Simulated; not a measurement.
Single-point calculation, with input and output: Ti$_{12}$Si

System: Ti$_{12}$Si (slab, 13 atoms in the cell).
Method: DFT, PBE, plane waves, PAW, PAW set soft_1, no spin polarisation.

The structure derives from an entry of the Crystallography Open Database. Figures and captions count atoms from 1; the log counts them from 0 in places.

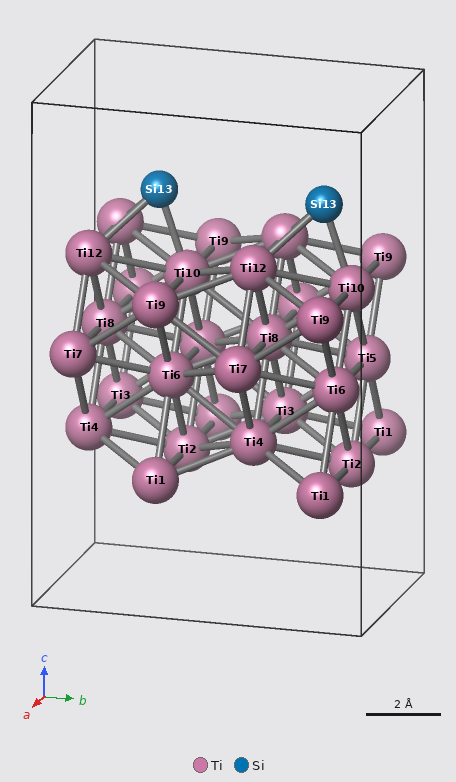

The input geometry (ball-and-stick view of the 1 × 2 repeat of the cell, with the vacuum cut short, seen slightly off an axis; atoms are numbered from 1 in the order of the input).

**The input**
```yaml
crystal:
  lattice:
    - [5.8763264169, 0.0, 0.0]
    - [0.0, 4.650465418, 0.0]
    - [0.0, 0.0, 21.2842241681]
  atoms:
    - { symbol: Ti, position: [0.0, 0.75, 0.1879326194] }
    - { symbol: Ti, position: [0.5, 0.75, 0.1879326194] }
    - { symbol: Ti, position: [0.25, 0.25, 0.2277825408] }
    - { symbol: Ti, position: [0.75, 0.25, 0.2277825408] }
    - { symbol: Ti, position: [0.25, 0.75, 0.3074823836] }
    - { symbol: Ti, position: [0.75, 0.75, 0.3074823836] }
    - { symbol: Ti, position: [0.0, 0.25, 0.3461292001] }
    - { symbol: Ti, position: [0.5, 0.25, 0.3461292001] }
    - { symbol: Ti, position: [0.0, 0.75, 0.4220680055] }
    - { symbol: Ti, position: [0.5, 0.75, 0.4220680055] }
    - { symbol: Ti, position: [0.25, 0.25, 0.4596937192] }
    - { symbol: Ti, position: [0.75, 0.25, 0.4596937192] }
    - { symbol: Si, position: [0.5, 0.5833333333, 0.5307512953] }
kpoints:
  mp_grid: { grid: [5, 6, 1] }
hamiltonian:
  xc: pbe
  pseudopotentials: { kind: paw, paw: { folder: soft_1 } }
scf:
  occupations: { method: gaussian, width: 0.1 }
  initial_density: { chi_scale: 0.0 }
output:
  forces: true
  eigenvalues: true
efield:
  axis: 3
  dipole_correction: true
  ramp_width: 0.04
```

Machine: 4 threads of Arm Neoverse V2, 24 GiB of memory available, shared host.

Launch command:
```bash
dft run input.yaml --threads 4 --pin off --max-ram 12288MiB --backend cpu --events-out ev --progress --plain --runs-dir out
```

**Log**
```
Engine: dft, aarch64-unknown-linux-gnu
Pseudopotentials: kind: paw
Pseudopotential: Ti, paw, valence charge 12, recommended cutoff 420 eV (normal), [file]
Pseudopotential: Si, paw, valence charge 4, recommended cutoff 420 eV (normal), [file]
Functional definition: PBE
  parameter kappa = 0.804
  parameter beta = 0.06672455060314922
  exchange = pbe_x(kappa = kappa, mu = beta*pi^2/3)
  correlation = pbe_c(beta = beta)
Crystal: 13 atoms, lattice volume = 581.648 Å³
Basis set: ecut = 420 eV, 11395 PW (Γ), exchange–correlation on 80×64×288 points (8 copies of the dense FFT grid, shifted against one another)
Bands: 89, of which v1, the nominal top of the filled ones, is band 74 counted from 1 (73 counted from 0)
Symmetry: 2 space group operations
Space group: Pm (ITA 6), of the structure as read, at distance tolerance 8.3e-5 Å
k-points: 12 of 30 (time reversal used)
Non-local potential: Ti, projectors of the file, l = 0: 3, l = 1: 2, l = 2: 3, l = 3: 1
Non-local potential: Si, projectors of the file, l = 0: 2, l = 1: 2, l = 2: 1
PAW form: soft (Blöchl's): semilocal exchange-correlation on the pseudo side does not see the compensation charge
PAW one-centre angular grid: Ti, 590 points (default); XC on 64 Gauss nodes
PAW one-centre angular grid: Si, 110 points (default); XC on 64 Gauss nodes
Initial density: superposition of atomic densities (chi_scale 0, normalization cell)
Initial wavefunctions: pseudopotential atomic-orbital guess
Functional: x = pbe(κ = 0.804, μ = 0.2195149727645171), c = pbe(β = 0.06672455060314922)
SCF iter   1: F=—  HF=-30636.127782 eV  |F-HF|=—  |Δ(HF+E_count)|=         —  Δρ=5.21e-2  dr2=1.62e2  ethr=3.10e-3  p=0.000 e·Å  D=1.23e-4 V/Å  ΔV_dip=-0.00 eV  dr2_dipole=2.33e0  V_vac-E_F(+/−)=7.99/7.99 eV  ⟨swp⟩=10.2  Hψ=5322  notcnv=0
efield: sawtooth ramp at fractional position 0.8393 (placed from the atoms, in the widest stretch of the axis that holds none; the zero of the levels goes with the place), width 0.0400; the density the first Hamiltonian is built on has a dipole p = 0.000 e·Å; the dipole correction subtracts the counter field D = 1.23e-4 V/Å, which shifts the + side's vacuum level by -0.00 eV against the − side's; the planar-averaged density in the ramp window peaks in size at 1.1e-6 e/Å³
preconditioner: auto → LDOS  [metal: Δε(μ)=0.015 eV  Ē_g=2.702 eV  σ=0.100 eV  W_gap=0.09  n_scr=104 (ndim 8)  ℏωp=11.1 eV  f_vac=0.509  D(μ)=14.77/eV (n_scr^D=100)  β→1.0]
SCF iter   2: F=—  HF=-30642.702615 eV  |F-HF|=—  |Δ(HF+E_count)|=    6.57e0  Δρ=9.96e-2  dr2=6.69e2  ethr=3.10e-3  p=-0.636 e·Å  D=-1.98e-1 V/Å  ΔV_dip=4.21 eV  dr2_dipole=2.12e2  V_vac-E_F(+/−)=3.45/-0.76 eV  ⟨swp⟩=14.6  Hψ=7679  notcnv=0  defer=35  recentre
SCF iter   3: F=—  HF=-30626.699619 eV  |F-HF|=—  |Δ(HF+E_count)|=    1.60e1  Δρ=2.34e-2  dr2=2.64e1  ethr=3.10e-3  p=-0.103 e·Å  D=-3.20e-2 V/Å  ΔV_dip=0.68 eV  dr2_dipole=9.82e-1  V_vac-E_F(+/−)=6.47/5.81 eV  ⟨swp⟩=11.5  Hψ=5207  notcnv=0  defer=35
SCF iter   4: F=—  HF=-30625.136877 eV  |F-HF|=—  |Δ(HF+E_count)|=    1.56e0  Δρ=5.73e-3  dr2=4.37e-1  ethr=3.10e-3  p=0.023 e·Å  D=7.06e-3 V/Å  ΔV_dip=-0.15 eV  dr2_dipole=8.38e-2  V_vac-E_F(+/−)=5.15/5.30 eV  ⟨swp⟩=7.8  Hψ=2537  notcnv=0  defer=30
SCF iter   5: F=—  HF=-30625.086974 eV  |F-HF|=—  |Δ(HF+E_count)|=   4.99e-2  Δρ=2.51e-3  dr2=1.36e-1  ethr=2.95e-4  p=-0.064 e·Å  D=-2.00e-2 V/Å  ΔV_dip=0.43 eV  dr2_dipole=1.34e-2  V_vac-E_F(+/−)=4.88/4.45 eV  ⟨swp⟩=5.8  Hψ=2025  notcnv=0  defer=30
SCF iter   6: F=—  HF=-30625.090743 eV  |F-HF|=—  |Δ(HF+E_count)|=   3.77e-3  Δρ=2.40e-3  dr2=1.38e-1  ethr=9.20e-5  p=-0.142 e·Å  D=-4.43e-2 V/Å  ΔV_dip=0.94 eV  dr2_dipole=3.85e-2  V_vac-E_F(+/−)=4.76/3.81 eV  ⟨swp⟩=3.2  Hψ=1641  notcnv=0  defer=26
SCF iter   7: F=—  HF=-30625.088856 eV  |F-HF|=—  |Δ(HF+E_count)|=   1.89e-3  Δρ=9.35e-4  dr2=1.39e-2  ethr=9.20e-5  p=-0.173 e·Å  D=-5.39e-2 V/Å  ΔV_dip=1.15 eV  dr2_dipole=5.69e-3  V_vac-E_F(+/−)=4.71/3.56 eV  ⟨swp⟩=2.2  Hψ=1300  notcnv=0  defer=23
SCF iter   8: F=—  HF=-30625.089534 eV  |F-HF|=—  |Δ(HF+E_count)|=   6.78e-4  Δρ=3.00e-4  dr2=9.28e-4  ethr=9.37e-6  p=-0.156 e·Å  D=-4.84e-2 V/Å  ΔV_dip=1.03 eV  dr2_dipole=4.28e-5  V_vac-E_F(+/−)=4.72/3.70 eV  ⟨swp⟩=2.4  Hψ=1381  notcnv=0  defer=24
SCF iter   9: F=—  HF=-30625.090777 eV  |F-HF|=—  |Δ(HF+E_count)|=   1.24e-3  Δρ=1.98e-4  dr2=6.42e-4  ethr=6.27e-7  p=-0.140 e·Å  D=-4.35e-2 V/Å  ΔV_dip=0.93 eV  dr2_dipole=8.69e-5  V_vac-E_F(+/−)=4.74/3.81 eV  ⟨swp⟩=3.8  Hψ=1746  notcnv=0  defer=23
SCF iter  10: F=—  HF=-30625.090833 eV  |F-HF|=—  |Δ(HF+E_count)|=   5.59e-5  Δρ=7.16e-5  dr2=5.65e-5  ethr=4.34e-7  p=-0.143 e·Å  D=-4.44e-2 V/Å  ΔV_dip=0.94 eV  dr2_dipole=1.89e-6  V_vac-E_F(+/−)=4.73/3.78 eV  ⟨swp⟩=2.0  Hψ=1329  notcnv=0  defer=23
SCF iter  11: F=—  HF=-30625.091795 eV  |F-HF|=—  |Δ(HF+E_count)|=   9.62e-4  Δρ=3.29e-5  dr2=1.35e-5  ethr=3.82e-8  p=-0.144 e·Å  D=-4.47e-2 V/Å  ΔV_dip=0.95 eV  dr2_dipole=1.99e-6  V_vac-E_F(+/−)=4.73/3.78 eV  ⟨swp⟩=2.9  Hψ=1440  notcnv=0  defer=23
SCF iter  12: F=—  HF=-30625.091803 eV  |F-HF|=—  |Δ(HF+E_count)|=   7.92e-6  Δρ=1.38e-5  dr2=1.90e-6  ethr=9.11e-9  p=-0.144 e·Å  D=-4.48e-2 V/Å  ΔV_dip=0.95 eV  dr2_dipole=1.97e-7  V_vac-E_F(+/−)=4.73/3.77 eV  ⟨swp⟩=2.1  Hψ=1349  notcnv=0  defer=23
SCF iter  13: F=—  HF=-30625.091804 eV  |F-HF|=—  |Δ(HF+E_count)|=   7.37e-7  Δρ=6.88e-6  dr2=4.29e-7  ethr=1.28e-9  p=-0.144 e·Å  D=-4.48e-2 V/Å  ΔV_dip=0.95 eV  dr2_dipole=5.75e-8  V_vac-E_F(+/−)=4.73/3.77 eV  ⟨swp⟩=3.3  Hψ=1904  notcnv=0  defer=23
SCF iter  14: F=-30625.091804 eV  HF=-30625.091804 eV  |F-HF|=3.45e-8  |Δ(HF+E_count)|=   2.36e-7  Δρ=2.33e-6  dr2=4.12e-8  ethr=6.76e-11  p=-0.144 e·Å  D=-4.49e-2 V/Å  ΔV_dip=0.95 eV  dr2_dipole=5.15e-10  V_vac-E_F(+/−)=4.73/3.77 eV  ⟨swp⟩=24.5  Hψ=6374  notcnv=0
SCF 1 converged in 14 iterations: F = -30625.091804 eV  dr2 = 4.12e-8
  greatest PAW one-centre occupation: 0.999 electrons in one spin orbital (limit 2), on the Ti atom at site 5 (counted from 0), in its partial waves of l = 0
```

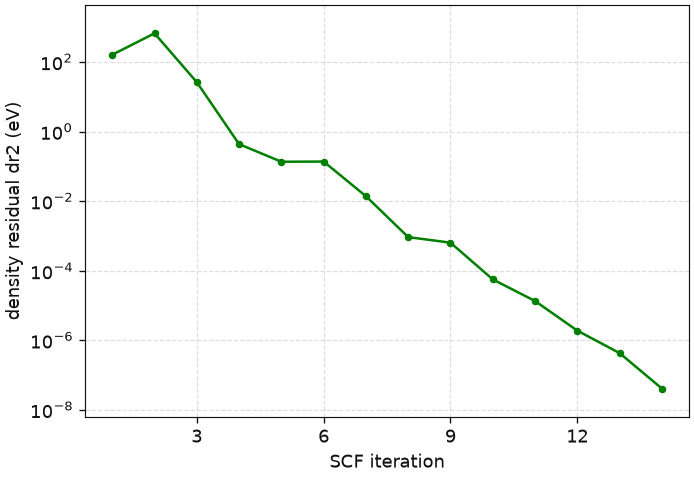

Convergence of the self-consistent field: density residual dr2 against the SCF iteration. The residual comes down, with one marked jump up, by a factor of about 4, at step 2.

```
SCF converged after 14 iterations
Free energy (F): -30625.091804 eV
Harris-Foulkes:  -30625.091804 eV  (|F-HF|=3.45e-8)
Internal energy: -30624.975005 eV  (E = F + TS)
E sigma→0 (E₀):  -30625.033405 eV
Entropy (-TS):   -0.116799 eV (-8.985 meV/atom)
Fermi energy:    2.507892 eV
Dipole field:    D = -0.044879 V/Å  (p = -0.144259 e·Å, saw-weighted, corrected)
Work function:   Φ+ = 4.7264 eV   Φ− = 3.7711 eV
Levels:          The Fermi level and band energies are counted from a zero that moves with the ramp; work functions are not
--- Per-component energies (eV) ---
  E_band       = -3464.805278
  E_kinetic    = 3407.732083
  E_local      = -117372.439070  (includes V_loc(G=0)·N_el)
  E_nonlocal   = 752.329985
  E_hartree    = 56812.292490
  E_xc         = -1442.476745
  E_vxc        = -1782.301961  (∫ρ·V_xc dr)
  E_paw        = -13018.736211  (= ΣΔE_a)
  E_vpaw       = -2090.719547  (= ΣTr[D̂ρ^β])
  E_aug_tail   = -0.000915  (compensation charges beyond the density's cutoff)
  E_efield     = 0.003237  (sawtooth field / dipole correction)
  E_vefield    = -4.037407  (∫n·V_field dr)
  E_ewald      = 40236.320140
  E_smearing   = -0.116799  (= −TS)
  E_closure    = -0.000000  (closes the sum)
  Σ components = -30625.091804   (vs F -30625.091804, Δ=0.00e0)
--- Forces (eV/Å), atoms counted from 1 ---
  atom   1  Ti     0.00000000     0.00722297     0.38489412
  atom   2  Ti     0.00000000     0.00594053     0.34097350
  atom   3  Ti     0.05354895    -0.00945702     0.07064429
  atom   4  Ti    -0.05354895    -0.00945702     0.07064429
  atom   5  Ti    -0.14733214     0.03227213    -0.50550983
  atom   6  Ti     0.14733214     0.03227213    -0.50550983
  atom   7  Ti     0.00000000    -0.02660171     0.21965144
  atom   8  Ti     0.00000000    -0.10190550    -0.38699477
  atom   9  Ti     0.00000000    -0.08187714     0.29043152
  atom  10  Ti     0.00000000    -0.18299602    -0.51986333
  atom  11  Ti     0.36942368    -0.10530563     0.27173690
  atom  12  Ti    -0.36942368    -0.10530563     0.27173690
  atom  13  Si     0.00000000     0.54519804    -0.00283473
  max |Σ_I F_I| component: 4.76e-7 eV/Å
--- Band table (eV; the first three rows and the last of 12) ---
  k-point 0: bands = ["-54.5056", "-54.4604", "-54.3919", "-54.3387", "-54.2923", "-54.2337", "-54.2258", "-54.1925", "-54.1881", "-54.1676", "-54.1561", "-54.0307", "-30.9675", "-30.9430", "-30.9288", "-30.8599", "-30.8545", "-30.8425", "-30.8106", "-30.7449", "-30.7268", "-30.6919", "-30.6899", "-30.6580", "-30.6529", "-30.6294", "-30.6268", "-30.6240", "-30.5836", "-30.5683", "-30.5333", "-30.5222", "-30.4844", "-30.4557", "-30.4204", "-30.3893", "-30.3872", "-30.3649", "-30.3571", "-30.3338", "-30.3270", "-30.2946", "-30.2903", "-30.2521", "-30.2384", "-30.2373", "-30.1944", "-30.1627", "-4.7375", "-3.0368", "-1.5616", "-0.2421", "0.0590", "0.1660", "0.1745", "0.4348", "0.4489", "0.5964", "0.6040", "0.6537", "0.6987", "0.7520", "0.8514", "1.1776", "1.3405", "1.4014", "1.4955", "1.7197", "1.7969", "1.8813", "1.9569", "2.4472", "2.5545", "2.8200", "2.8420", "2.8731", "2.9274", "3.0113", "3.0362", "3.1054", "3.1250", "3.1355", "3.1855", "3.2762", "3.3500", "3.4209", "3.4262", "3.4763", "3.5672"]
  k-point 1: bands = ["-54.5035", "-54.4604", "-54.3888", "-54.3386", "-54.2872", "-54.2307", "-54.2287", "-54.1915", "-54.1911", "-54.1725", "-54.1583", "-54.0325", "-30.9813", "-30.9424", "-30.8865", "-30.8726", "-30.8722", "-30.8244", "-30.8182", "-30.7898", "-30.7605", "-30.7401", "-30.7219", "-30.6802", "-30.6538", "-30.6203", "-30.6134", "-30.5769", "-30.5502", "-30.5312", "-30.5141", "-30.4948", "-30.4724", "-30.4515", "-30.4125", "-30.3785", "-30.3673", "-30.3618", "-30.3588", "-30.3388", "-30.3336", "-30.3243", "-30.2912", "-30.2460", "-30.2446", "-30.2337", "-30.2011", "-30.1877", "-4.6471", "-2.8365", "-1.4233", "-0.2966", "-0.0392", "0.0387", "0.0688", "0.3372", "0.4703", "0.5437", "0.6148", "0.7257", "0.8461", "1.0030", "1.0670", "1.2532", "1.3556", "1.4083", "1.6284", "1.7367", "1.7496", "1.7862", "1.8997", "2.2388", "2.5450", "2.5753", "2.7206", "2.8407", "2.8447", "2.9729", "3.0831", "3.1370", "3.2012", "3.2076", "3.2688", "3.3198", "3.3669", "3.3894", "3.4106", "3.4504", "3.4700"]
  k-point 2: bands = ["-54.4993", "-54.4603", "-54.3823", "-54.3386", "-54.2729", "-54.2377", "-54.2227", "-54.1991", "-54.1897", "-54.1832", "-54.1624", "-54.0361", "-30.9957", "-30.9379", "-30.8998", "-30.8907", "-30.8523", "-30.8470", "-30.8039", "-30.7929", "-30.7914", "-30.7749", "-30.7506", "-30.7259", "-30.6868", "-30.6477", "-30.5606", "-30.5426", "-30.5062", "-30.4949", "-30.4588", "-30.4426", "-30.4261", "-30.4120", "-30.3987", "-30.3949", "-30.3767", "-30.3663", "-30.3515", "-30.3449", "-30.3378", "-30.3346", "-30.3161", "-30.2733", "-30.2585", "-30.2292", "-30.2170", "-30.2083", "-4.4544", "-2.2627", "-1.0546", "-0.5397", "-0.2555", "-0.0402", "0.0015", "0.1826", "0.2953", "0.3937", "0.4471", "0.8080", "0.8198", "1.2561", "1.2610", "1.4647", "1.5188", "1.6128", "1.6358", "1.7661", "1.7951", "1.9309", "2.0114", "2.1911", "2.4911", "2.5022", "2.6692", "2.7515", "2.7559", "2.8537", "2.9835", "3.0418", "3.0616", "3.1868", "3.2143", "3.3011", "3.3033", "3.3940", "3.4364", "3.5201", "3.5449"]
  k-point 11: bands = ["-54.4845", "-54.4731", "-54.3651", "-54.3526", "-54.2432", "-54.2362", "-54.2292", "-54.2228", "-54.1847", "-54.1829", "-54.1712", "-54.0395", "-30.9725", "-30.9496", "-30.8593", "-30.8397", "-30.8045", "-30.8039", "-30.7786", "-30.7660", "-30.7620", "-30.7534", "-30.7195", "-30.7145", "-30.7002", "-30.6485", "-30.6444", "-30.5528", "-30.5348", "-30.5264", "-30.5006", "-30.4868", "-30.4305", "-30.4111", "-30.4005", "-30.3893", "-30.3738", "-30.3614", "-30.3582", "-30.3437", "-30.3322", "-30.3297", "-30.3208", "-30.3087", "-30.2678", "-30.2571", "-30.2489", "-30.2160", "-4.2974", "-0.8853", "-0.8034", "-0.3797", "-0.3402", "-0.1023", "0.0574", "0.2044", "0.2890", "0.4028", "0.7736", "0.8687", "1.1461", "1.3281", "1.4099", "1.6090", "1.7328", "1.8112", "1.8350", "1.9016", "1.9536", "2.1018", "2.1166", "2.1381", "2.2038", "2.2340", "2.3659", "2.4162", "2.4723", "2.5652", "2.5682", "2.6649", "2.7391", "2.7500", "2.7995", "2.9554", "2.9656", "3.0958", "3.1431", "3.1620", "3.2851"]
```

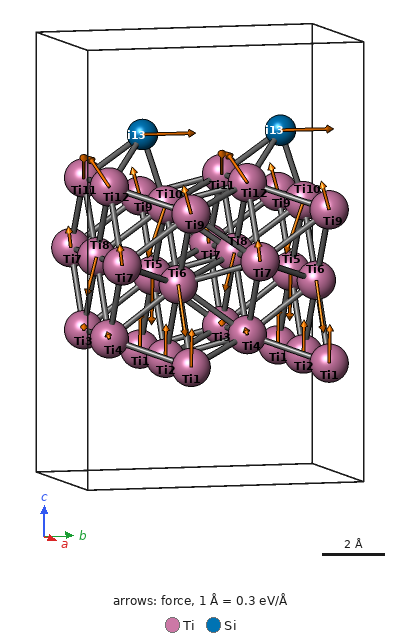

Forces on the atoms as orange arrows (ball-and-stick view of the 1 × 2 repeat of the cell, with the vacuum cut short, seen slightly off an axis; atoms are numbered from 1 in the order of the input). The largest act on Ti10 (0.55 eV/Å); Si13 (0.55 eV/Å); Ti5, Ti6 (0.53 eV/Å); Ti11, Ti12 (0.47 eV/Å), among others. The geometry is not a stationary point of this energy.

**Key numbers**

- outcome: converged
- electrons treated: 148
- free energy: −30625.0918 eV
- Fermi energy: 2.508 eV
- gap on the k-point mesh: none (metallic)
- largest force (length of the vector): 0.551 eV/Å
- wall time: 26 s (CPU time 98 s)
- peak memory: 1.4 GiB

**Remarks**

Settings chosen away from the usual ones: scf.initial_density.chi_scale set to 0.0; basis.ecutwfc removed.
